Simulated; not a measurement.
**Br_O (+1) in a 72-atom cell of SiO2 (P3_121)**

Wanted: the geometry of Br_O at charge +1 in SiO2 (P3_121), and the states that it brings. We take a cell of 72 host atoms with 1 O taken out and 1 Br put in.

Method: plane-wave PAW DFT, r2SCAN; relaxation and single points of a defect supercell at fixed charge in a uniform background.

### 1. The starting structure

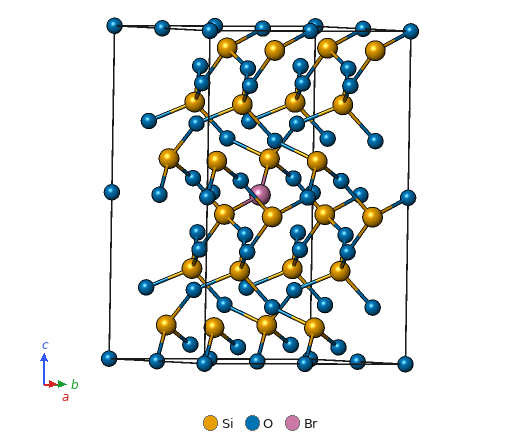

The cell as given, slightly off an axis (silicon orange, oxygen blue, bromine pink). Bonds to atoms that aren't drawn are left out. Some periodic images of atoms are drawn too.

The cell holds 72 atoms: 24 Si, 47 O and 1 Br. Its edges and angles: a = 9.842 Å, b = 9.842 Å, c = 10.833 Å, α = 90.0°, β = 90.0°, γ = 120.0°. It derives from SiO2 (space group P3_121). Nearest the centre at fractional (0.293, 0.428, 0.559): Br14 at 0.00 Å, Si10 at 1.61 Å, Si30 at 1.62 Å, O16 at 2.62 Å, O34 at 2.62 Å, O9 at 2.62 Å, O35 at 2.64 Å, O4 at 2.65 Å. The cell carries charge +1.

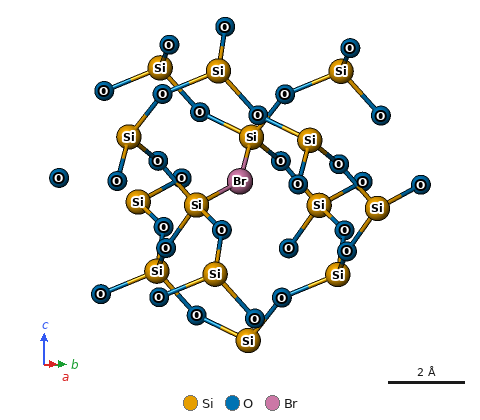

The atoms within 5 Å of the centre. Bonds to atoms that aren't drawn are left out.

Screening for the image-charge correction: ε∞ = (2.49, 2.49, 2.52), ε0 = (4.64, 4.64, 4.86), computed on the host (DFPT, PBEsol, on the r2SCAN cell), and a cell off the functional's own equilibrium shifts the ionic part.

The cell's shortest repeat is 9.8 Å.

### 2. Geometry, r2SCAN

Each atom starts 0.05 Å or so off its site in a random direction. Forces are taken at one point at (¼, ¼, ¼). The cell holds 1 electron fewer than the neutral one, with a uniform background that keeps it neutral on the whole.

qp1.relax/input.yaml

```yaml
crystal:
  lattice:
    - [9.84220413, 0.0, 0.0]
    - [-4.92110207, 8.52359881, 0.0]
    - [0.0, 0.0, 10.83306953]
  atoms:
    - { symbol: Si, position: [0.26551436, 0.26551436, 0.0] }
    - { symbol: Si, position: [0.0, 0.23448564, 0.33333333] }
    - { symbol: Si, position: [0.23448564, 0.0, 0.16666667] }
    - { symbol: O, position: [0.13451903, 0.2066065, 0.39229212] }
    - { symbol: O, position: [0.2933935, 0.42791253, 0.05895878] }
    - { symbol: O, position: [0.07208747, 0.36548097, 0.22562545] }
    - { symbol: O, position: [0.2066065, 0.13451903, 0.10770788] }
    - { symbol: O, position: [0.36548097, 0.07208747, 0.27437455] }
    - { symbol: O, position: [0.42791253, 0.2933935, 0.44104122] }
    - { symbol: Si, position: [0.26551436, 0.26551436, 0.5] }
    - { symbol: Si, position: [0.0, 0.23448564, 0.83333333] }
    - { symbol: Si, position: [0.23448564, 0.0, 0.66666667] }
    - { symbol: O, position: [0.13451903, 0.2066065, 0.89229212] }
    - { symbol: Br, position: [0.2933935, 0.42791253, 0.55895878] }
    - { symbol: O, position: [0.07208747, 0.36548097, 0.72562545] }
    - { symbol: O, position: [0.2066065, 0.13451903, 0.60770788] }
    - { symbol: O, position: [0.36548097, 0.07208747, 0.77437455] }
    - { symbol: O, position: [0.42791253, 0.2933935, 0.94104122] }
    - { symbol: Si, position: [0.26551436, 0.76551436, 0.0] }
    - { symbol: Si, position: [0.0, 0.73448564, 0.33333333] }
    - { symbol: Si, position: [0.23448564, 0.5, 0.16666667] }
    - { symbol: O, position: [0.13451903, 0.7066065, 0.39229212] }
    - { symbol: O, position: [0.2933935, 0.92791253, 0.05895878] }
    - { symbol: O, position: [0.07208747, 0.86548097, 0.22562545] }
    - { symbol: O, position: [0.2066065, 0.63451903, 0.10770788] }
    - { symbol: O, position: [0.36548097, 0.57208747, 0.27437455] }
    - { symbol: O, position: [0.42791253, 0.7933935, 0.44104122] }
    - { symbol: Si, position: [0.26551436, 0.76551436, 0.5] }
    - { symbol: Si, position: [0.0, 0.73448564, 0.83333333] }
    - { symbol: Si, position: [0.23448564, 0.5, 0.66666667] }
    - { symbol: O, position: [0.13451903, 0.7066065, 0.89229212] }
    - { symbol: O, position: [0.2933935, 0.92791253, 0.55895878] }
    - { symbol: O, position: [0.07208747, 0.86548097, 0.72562545] }
    - { symbol: O, position: [0.2066065, 0.63451903, 0.60770788] }
    - { symbol: O, position: [0.36548097, 0.57208747, 0.77437455] }
    - { symbol: O, position: [0.42791253, 0.7933935, 0.94104122] }
    - { symbol: Si, position: [0.76551436, 0.26551436, 0.0] }
    - { symbol: Si, position: [0.5, 0.23448564, 0.33333333] }
    - { symbol: Si, position: [0.73448564, 0.0, 0.16666667] }
    - { symbol: O, position: [0.63451903, 0.2066065, 0.39229212] }
    - { symbol: O, position: [0.7933935, 0.42791253, 0.05895878] }
    - { symbol: O, position: [0.57208747, 0.36548097, 0.22562545] }
    - { symbol: O, position: [0.7066065, 0.13451903, 0.10770788] }
    - { symbol: O, position: [0.86548097, 0.07208747, 0.27437455] }
    - { symbol: O, position: [0.92791253, 0.2933935, 0.44104122] }
    - { symbol: Si, position: [0.76551436, 0.26551436, 0.5] }
    - { symbol: Si, position: [0.5, 0.23448564, 0.83333333] }
    - { symbol: Si, position: [0.73448564, 0.0, 0.66666667] }
    - { symbol: O, position: [0.63451903, 0.2066065, 0.89229212] }
    - { symbol: O, position: [0.7933935, 0.42791253, 0.55895878] }
    - { symbol: O, position: [0.57208747, 0.36548097, 0.72562545] }
    - { symbol: O, position: [0.7066065, 0.13451903, 0.60770788] }
    - { symbol: O, position: [0.86548097, 0.07208747, 0.77437455] }
    - { symbol: O, position: [0.92791253, 0.2933935, 0.94104122] }
    - { symbol: Si, position: [0.76551436, 0.76551436, 0.0] }
    - { symbol: Si, position: [0.5, 0.73448564, 0.33333333] }
    - { symbol: Si, position: [0.73448564, 0.5, 0.16666667] }
    - { symbol: O, position: [0.63451903, 0.7066065, 0.39229212] }
    - { symbol: O, position: [0.7933935, 0.92791253, 0.05895878] }
    - { symbol: O, position: [0.57208747, 0.86548097, 0.22562545] }
    - { symbol: O, position: [0.7066065, 0.63451903, 0.10770788] }
    - { symbol: O, position: [0.86548097, 0.57208747, 0.27437455] }
    - { symbol: O, position: [0.92791253, 0.7933935, 0.44104122] }
    - { symbol: Si, position: [0.76551436, 0.76551436, 0.5] }
    - { symbol: Si, position: [0.5, 0.73448564, 0.83333333] }
    - { symbol: Si, position: [0.73448564, 0.5, 0.66666667] }
    - { symbol: O, position: [0.63451903, 0.7066065, 0.89229212] }
    - { symbol: O, position: [0.7933935, 0.92791253, 0.55895878] }
    - { symbol: O, position: [0.57208747, 0.86548097, 0.72562545] }
    - { symbol: O, position: [0.7066065, 0.63451903, 0.60770788] }
    - { symbol: O, position: [0.86548097, 0.57208747, 0.77437455] }
    - { symbol: O, position: [0.92791253, 0.7933935, 0.94104122] }
  host:
    repeats: [2, 2, 2]
    atoms:
      - { symbol: Si, position: [0.53102872, 0.53102872, 0.0] }
      - { symbol: Si, position: [0.0, 0.46897128, 0.66666667] }
      # ... 7 more atoms of the perfect host
total_charge: 1
basis:
  ecutwfc: 500
  xc_grid: 2
hamiltonian:
  xc: r2scan
  pseudopotentials: { kind: paw, paw: { folder: soft_1 } }
kpoints:
  mp_grid: { grid: [1, 1, 1], shift: [0.25, 0.25, 0.25] }
scf:
  occupations: { method: fixed }
  max_iter: 80
output:
  forces: true
  charged_corrections:
    epsilon: [2.49, 2.49, 2.52]
    static_epsilon: [4.64, 4.64, 4.86]
    defect_position: [0.293394, 0.427913, 0.558959]
relax:
  f_tol: 0.02
  max_steps: 80
  random_displacement: { amplitude: 0.05, seed: 9947 }
checkpoint:
  write: "../qp1.relax.run"
  compress: false
  write_wavefunctions: true
  write_every: 100000
```

On the command line:

```
> dft run input.yaml --threads 4 --pin off --max-ram 7536MiB --backend cpu --events-out ev --progress --plain --runs-dir out
```

Numbers of over 12 decimals in the logs are rounded to 6 here.

Log:

```text
[... repeated set-up lines and file paths are left out, and long positions are rounded to six places ...]
Engine: dft, aarch64-unknown-linux-gnu
Pseudopotentials: kind: paw
Pseudopotential: Si, paw, valence charge 4, recommended cutoff 500 eV (meta_gga), soft_1/Si.paw
Pseudopotential: O, paw, valence charge 6, recommended cutoff 500 eV (meta_gga), soft_1/O.paw
Pseudopotential: Br, paw, valence charge 7, recommended cutoff 500 eV (meta_gga), soft_1/Br.paw
Functional definition: r2SCAN
  parameter k0 = 0.174
  parameter k1 = 0.065
  parameter a1 = 4.9479
  exchange = r2scan_x(k0 = k0, k1 = k1, a1 = a1)
  correlation = r2scan_c
Crystal: 72 atoms, lattice volume = 908.797 Å³
Basis set: ecut = 500 eV, 23025 PW (Γ), exchange–correlation on 144×144×160 points (8 copies of the dense FFT grid, shifted against one another)
Bands: 264, of which v1, the nominal top of the filled ones, is band 192 counted from 1 (191 counted from 0)
Symmetry: 1 space group operations
k-points: 1
Non-local potential: Si, projectors of the file, l = 0: 2, l = 1: 2, l = 2: 1
Non-local potential: O, projectors of the file, l = 0: 2, l = 1: 2, l = 2: 1
Non-local potential: Br, projectors of the file, l = 0: 2, l = 1: 2, l = 2: 2
PAW form: soft (Blöchl's): semilocal exchange-correlation on the pseudo side does not see the compensation charge
PAW frozen core: Si, regenerated for the run's functional (the file was generated under x = pbe(κ = 0.804, μ = 0.219515), c = pbe(β = 0.066725))
PAW frozen core: O, regenerated for the run's functional (the file was generated under x = pbe(κ = 0.804, μ = 0.219515), c = pbe(β = 0.066725))
PAW frozen core: Br, regenerated for the run's functional (the file was generated under x = pbe(κ = 0.804, μ = 0.219515), c = pbe(β = 0.066725))
PAW one-centre angular grid: Si, 302 points (default); XC on 160 Gauss nodes
PAW one-centre angular grid: O, 302 points (default); XC on 160 Gauss nodes
PAW one-centre angular grid: Br, 302 points (default); XC on 160 Gauss nodes
Initial density: superposition of atomic densities (chi_scale 0.1, normalization cell, long waves kept (reshape's long-wave potential 0.18 eV rms))
Initial wavefunctions: pseudopotential atomic-orbital guess
Functional: x = r2scan, c = r2scan; τ floored in thin density (d = 2e-4 eV/Å³)
SCF iter   1: F=—  HF=-44960.492674 eV  |F-HF|=—  |Δ(HF+E_count)|=         —  Δρ=1.35e-1  dr2=1.52e2  dr2_τ=1.69e1  ethr=3.10e-3  ⟨swp⟩=7.0  Hψ=1019  notcnv=0  defer=67
preconditioner: auto → Resta (q_TF=auto, 2.363 Å⁻¹)  ε∞=2.6  [insulator: Δε(μ)=8.008 eV  Ē_g=19.235 eV  n_scr=212 (ndim 8)  ℏωp=24.1 eV  f_vac=0.003  ε∞_Penn≈2.6]
SCF iter   2: F=—  HF=-44923.954387 eV  |F-HF|=—  |Δ(HF+E_count)|=    3.65e1  Δρ=4.52e-2  dr2=9.31e0  dr2_τ=3.13e0  ethr=3.10e-3  ⟨swp⟩=4.0  Hψ=617  notcnv=0  defer=70
SCF iter   3: F=—  HF=-44926.812747 eV  |F-HF|=—  |Δ(HF+E_count)|=    2.86e0  Δρ=2.22e-2  dr2=2.53e0  dr2_τ=1.76e-1  ethr=2.43e-3  ⟨swp⟩=3.0  Hψ=200  notcnv=0  defer=70
SCF iter   4: F=—  HF=-44927.245287 eV  |F-HF|=—  |Δ(HF+E_count)|=   4.33e-1  Δρ=2.96e-3  dr2=5.33e-2  dr2_τ=7.45e-3  ethr=6.59e-4  ⟨swp⟩=3.0  Hψ=468  notcnv=0  defer=70
SCF iter   5: F=—  HF=-44927.247029 eV  |F-HF|=—  |Δ(HF+E_count)|=   1.74e-3  Δρ=1.25e-3  dr2=9.54e-3  dr2_τ=1.34e-3  ethr=1.39e-5  ⟨swp⟩=4.0  Hψ=483  notcnv=0  defer=70
SCF iter   6: F=—  HF=-44927.249301 eV  |F-HF|=—  |Δ(HF+E_count)|=   2.27e-3  Δρ=2.17e-4  dr2=4.58e-4  dr2_τ=4.96e-5  ethr=2.48e-6  ⟨swp⟩=2.0  Hψ=457  notcnv=0  defer=70
SCF iter   7: F=—  HF=-44927.249617 eV  |F-HF|=—  |Δ(HF+E_count)|=   3.16e-4  Δρ=8.31e-5  dr2=4.93e-5  dr2_τ=5.30e-6  ethr=1.19e-7  ⟨swp⟩=2.0  Hψ=388  notcnv=0  defer=70
SCF iter   8: F=—  HF=-44927.249638 eV  |F-HF|=—  |Δ(HF+E_count)|=   2.10e-5  Δρ=4.29e-5  dr2=1.20e-5  dr2_τ=1.47e-6  ethr=2.60e-9  ⟨swp⟩=6.0  Hψ=992  notcnv=0
SCF iter   9: F=-44927.249638 eV  HF=-44927.249638 eV  |F-HF|=2.97e-7  |Δ(HF+E_count)|=   1.63e-7  Δρ=5.92e-6  dr2=3.19e-7  dr2_τ=3.09e-8  ethr=2.60e-9  ⟨swp⟩=4.0  Hψ=829  notcnv=0
SCF 1 converged in 9 iterations: F = -44927.249638 eV  dr2 = 3.19e-7
  greatest PAW one-centre occupation: 0.996 electrons in one spin orbital (limit 2), on the Br atom at site 13 (counted from 0), in its partial waves of l = 0
relax step   1: F+E_penalty+E_count = -44927.24963837 eV  Δ(F+E_penalty+E_count) = +0.000e0 eV  max|allowed force component| = 4.685e1 eV/Å  Δτ_max = 0.0000 Å  (9 SCF iters, dr2 threshold 1.00e-5 eV, accepted)
[... the SCF cycles and remarks between the steps are left out from here to the last step ...]
relax step   2: F+E_penalty+E_count = -44941.71896266 eV  Δ(F+E_penalty+E_count) = -1.447e1 eV  max|allowed force component| = 1.561e1 eV/Å  Δτ_max = 0.1948 Å  (6 SCF iters, dr2 threshold 1.00e-4 eV, accepted)
relax step   3: F+E_penalty+E_count = -44947.12014268 eV  Δ(F+E_penalty+E_count) = -5.401e0 eV  max|allowed force component| = 5.060e0 eV/Å  Δτ_max = 0.1948 Å  (6 SCF iters, dr2 threshold 1.00e-4 eV, accepted)
relax step   4: F+E_penalty+E_count = -44948.75544963 eV  Δ(F+E_penalty+E_count) = -1.635e0 eV  max|allowed force component| = 9.757e-1 eV/Å  Δτ_max = 0.1948 Å  (5 SCF iters, dr2 threshold 1.00e-4 eV, accepted)
relax step   5: F+E_penalty+E_count = -44949.40804970 eV  Δ(F+E_penalty+E_count) = -6.526e-1 eV  max|allowed force component| = 5.725e-1 eV/Å  Δτ_max = 0.2000 Å  (6 SCF iters, dr2 threshold 5.95e-5 eV, accepted)
relax step   6: F+E_penalty+E_count = -44949.53185807 eV  Δ(F+E_penalty+E_count) = -1.238e-1 eV  max|allowed force component| = 4.920e-1 eV/Å  Δτ_max = 0.2000 Å  (7 SCF iters, dr2 threshold 2.05e-5 eV, accepted)
relax step   7: F+E_penalty+E_count = -44949.57288499 eV  Δ(F+E_penalty+E_count) = -4.103e-2 eV  max|allowed force component| = 9.536e-2 eV/Å  Δτ_max = 0.1116 Å  (6 SCF iters, dr2 threshold 8.33e-5 eV, accepted)
relax step   8: F+E_penalty+E_count = -44949.57858949 eV  Δ(F+E_penalty+E_count) = -5.704e-3 eV  max|allowed force component| = 9.321e-2 eV/Å  Δτ_max = 0.0534 Å  (7 SCF iters, dr2 threshold 5.68e-7 eV, accepted)
relax step   9: F+E_penalty+E_count = -44949.57955853 eV  Δ(F+E_penalty+E_count) = -9.690e-4 eV  max|allowed force component| = 2.384e-2 eV/Å  Δτ_max = 0.0149 Å  (6 SCF iters, dr2 threshold 5.43e-7 eV, accepted)
SCF iter   1: F=—  HF=-44949.578570 eV  |F-HF|=—  |Δ(HF+E_count)|=         —  Δρ=3.09e-4  dr2=6.24e-4  dr2_τ=7.47e-3  ethr=1.93e-6  ⟨swp⟩=6.0  Hψ=526  notcnv=0  defer=70
SCF iter   2: F=—  HF=-44949.578997 eV  |F-HF|=—  |Δ(HF+E_count)|=   4.27e-4  Δρ=1.87e-4  dr2=2.40e-4  dr2_τ=9.24e-6  ethr=1.62e-7  ⟨swp⟩=2.0  Hψ=466  notcnv=0  defer=70
SCF iter   3: F=—  HF=-44949.578948 eV  |F-HF|=—  |Δ(HF+E_count)|=   4.85e-5  Δρ=7.36e-5  dr2=3.14e-5  dr2_τ=5.23e-6  ethr=6.24e-8  ⟨swp⟩=2.0  Hψ=389  notcnv=0  defer=67
SCF iter   4: F=—  HF=-44949.579695 eV  |F-HF|=—  |Δ(HF+E_count)|=   7.47e-4  Δρ=2.94e-5  dr2=4.07e-6  dr2_τ=4.11e-7  ethr=8.19e-9  ⟨swp⟩=2.0  Hψ=341  notcnv=0  defer=66
SCF iter   5: F=—  HF=-44949.579696 eV  |F-HF|=—  |Δ(HF+E_count)|=   1.10e-6  Δρ=1.02e-5  dr2=8.54e-7  dr2_τ=1.16e-7  ethr=1.06e-9  ⟨swp⟩=2.0  Hψ=390  notcnv=0  defer=66
SCF iter   6: F=—  HF=-44949.579696 eV  |F-HF|=—  |Δ(HF+E_count)|=   1.28e-7  Δρ=3.74e-6  dr2=1.05e-7  dr2_τ=4.35e-9  ethr=2.22e-10  ⟨swp⟩=2.0  Hψ=330  notcnv=0  defer=66
SCF iter   7: F=-44949.579696 eV  HF=-44949.579696 eV  |F-HF|=3.30e-9  |Δ(HF+E_count)|=   2.83e-8  Δρ=9.34e-7  dr2=6.17e-9  dr2_τ=5.31e-10  ethr=2.60e-11  ⟨swp⟩=4.0  Hψ=797  notcnv=0
SCF 10 converged in 7 iterations: F = -44949.579696 eV  dr2 = 6.17e-9
relax step  10: F+E_penalty+E_count = -44949.57969603 eV  Δ(F+E_penalty+E_count) = -1.375e-4 eV  max|allowed force component| = 6.229e-3 eV/Å  Δτ_max = 0.0066 Å  (7 SCF iters, accepted)
NSCF: frozen V_eff on 1 k-points
the band table was solved once a step of the walk had ended and its energy, with any forces and stress, was formed, with the checks that follow a solve (1428 applications of the Hamiltonian). They found nothing against the state; [...]
iter 1 solved again at ethr=1.64e-12 eV; its pass at ethr=3.10e-3 eV (dr2=6.31e-9 eV) is discarded
SCF iter   1: F=—  HF=-44949.579696 eV  |F-HF|=—  |Δ(HF+E_count)|=         —  Δρ=9.33e-7  dr2=6.15e-9  dr2_τ=5.29e-10  ethr=1.64e-12  ⟨swp⟩=2.0  Hψ=912  notcnv=0
SCF iter   2: F=-44949.579696 eV  HF=-44949.579696 eV  |F-HF|=7.28e-11  |Δ(HF+E_count)|=   1.21e-9  Δρ=3.07e-7  dr2=9.62e-10  dr2_τ=8.51e-11  ethr=1.60e-12  ⟨swp⟩=3.0  Hψ=602  notcnv=0
SCF 11 converged in 2 iterations: F = -44949.579696 eV  dr2 = 9.62e-10
NSCF: frozen V_eff on 1 k-points
the band table was solved once a step of the walk had ended and its energy, with any forces and stress, was formed, with the checks that follow a solve (919 applications of the Hamiltonian). They found nothing against the state; [...]
SCF converged after 2 iterations
Free energy (F): -44949.579696 eV
Harris-Foulkes:  -44949.579696 eV  (|F-HF|=7.28e-11)
Internal energy: -44949.579696 eV  (E = F + TS)
E sigma→0 (E₀):  -44949.579696 eV
Fermi energy:    2.246805 eV
--- Per-component energies (eV) ---
  E_band       = -1854.206748
  E_kinetic    = 9353.140285
  E_local      = -23035.214129  (includes V_loc(G=0)·N_el)
  E_nonlocal   = 2989.346854
  E_hartree    = 8454.571579
  E_xc         = -4827.666021
  E_vxc        = -6229.646135  (∫ρ·V_xc dr)
  E_paw        = -22574.595760  (= ΣΔE_a)
  E_vpaw       = -2227.874315  (= ΣTr[D̂ρ^β])
  E_aug_tail   = 0.013296  (compensation charges beyond the density's cutoff)
  E_vtau       = 386.884229  (kinetic-family band-sum trace: ∫τ·v_τ [+ j·A + Jᵃ·Aᵃ] dr)
  E_ewald      = -15305.681979
  E_core_change = -3.493821  (= ΣΔE_core)
  E_smearing   = -0.000000  (= −TS)
  E_closure    = -0.000000  (closes the sum)
  E_deformation_potential = 12.046089  (in the stress; not in F)
  Σ components = -44949.579696   (vs F -44949.579696, Δ=0.00e0)
--- Forces (eV/Å), atoms counted from 1 ---
  atom   1  Si     0.00000020    -0.00118753     0.00094266
  atom   2  Si    -0.00148111    -0.00011447     0.00022319
  [... 1 atom left out ...]
  atom   4  O      0.00007507    -0.00076162     0.00045030
  [... 4 atoms left out ...]
  atom   9  O      0.00002892     0.00199239     0.00138900
  atom  10  Si     0.00034618    -0.00622528    -0.00174696
  [... 3 atoms left out ...]
  atom  14  Br     0.00046170    -0.00040361     0.00145232
  atom  15  O     -0.00069888    -0.00095503    -0.00073728
  atom  16  O     -0.00119102     0.00134103    -0.00032327
  [... 9 atoms left out ...]
  atom  26  O     -0.00013292     0.00050364     0.00029645
  [... 3 atoms left out ...]
  atom  30  Si    -0.00077060    -0.00153537     0.00125619
  [... 3 atoms left out ...]
  atom  34  O      0.00013359     0.00031393    -0.00200056
  atom  35  O      0.00159118     0.00122679     0.00071019
  [... 37 atoms left out ...]
  max |Σ_I F_I| component: 2.79e-4 eV/Å
--- Charged-cell corrections in eV (Makov–Payne, q = +1.000 e, ε = [4.640, 4.640, 4.860]) ---
  F (periodic)     = -44949.579696  (uncorrected; the corrections below are reported, never added to it)
  E_corr1          = +0.447975  (monopole, q²α_M/2ε̄L, of the cell on which ε is isotropic)
  F Makov-Payne    = -44949.131722  (F + E_corr1; no measured alignment; for a localised charge, not one spread in a band: unchecked)
  no potential alignment in this run, which stands beside a crystal: run the host's input off dft write-host-input, and read the two finished runs by dft place-levels (neither reads a slab, a wire or a sheet, whose cell leaves a vacuum)
--- Band table (eV) ---
  k-point 0: bands = ["-18.0854", "-17.9599", "-17.8254", "-17.7732", [... 256 left out ...] "15.0520", "15.1001", "15.1221", "15.2040"]
--- Relaxed structure (10 steps of the walk, 10 accepted, 0 SCFs on fresh bases) ---
  F+E_penalty+E_count = -44949.57969603 eV   max|allowed force component| = 6.229e-3 eV/Å
  atoms:
    - { symbol: Si, position: [0.269492, 0.274518, 0.000630] }
    - { symbol: Si, position: [0.000962, 0.235219, 0.329060] }
    [... 1 atom left out ...]
    - { symbol: O, position: [0.133535, 0.197483, 0.382254] }
    [... 4 atoms left out ...]
    - { symbol: O, position: [0.416815, 0.242102, 0.437752] }
    - { symbol: Si, position: [0.256022, 0.222121, 0.486224] }
    [... 3 atoms left out ...]
    - { symbol: Br, position: [0.367559, 0.472337, 0.555061] }
    - { symbol: O, position: [0.062973, 0.360707, 0.725869] }
    - { symbol: O, position: [0.186780, 0.117722, 0.606767] }
    [... 9 atoms left out ...]
    - { symbol: O, position: [0.370431, 0.576889, 0.274850] }
    [... 3 atoms left out ...]
    - { symbol: Si, position: [0.216410, 0.519314, 0.691470] }
    [... 3 atoms left out ...]
    - { symbol: O, position: [0.191968, 0.639602, 0.610522] }
    - { symbol: O, position: [0.344458, 0.585226, 0.797878] }
    [... 37 atoms left out ...]
```

Elapsed: 3.6 min, on 4 threads of Arm Neoverse V1, shared host; peak memory 2.1 GiB; 14 min of CPU time.

(Continued in part 2 of 2.)

[Logs are printed without paths, hosts, clocks, repeated set-up lines and the standing remarks that a program may print on its own settings, such as how far it seeks lower states.]

[Hosts, paths, dates, database ids (printed as entryN), source tags and the programs' standing remarks are cut or masked in the printed files.]

[A defect's name tells the site on which it was built; relaxed atoms can leave that site.]

[For some hosts the program warned that the k-mesh of the response run may be too coarse for force constants and the static dielectric constant; such warnings are not shown here.]
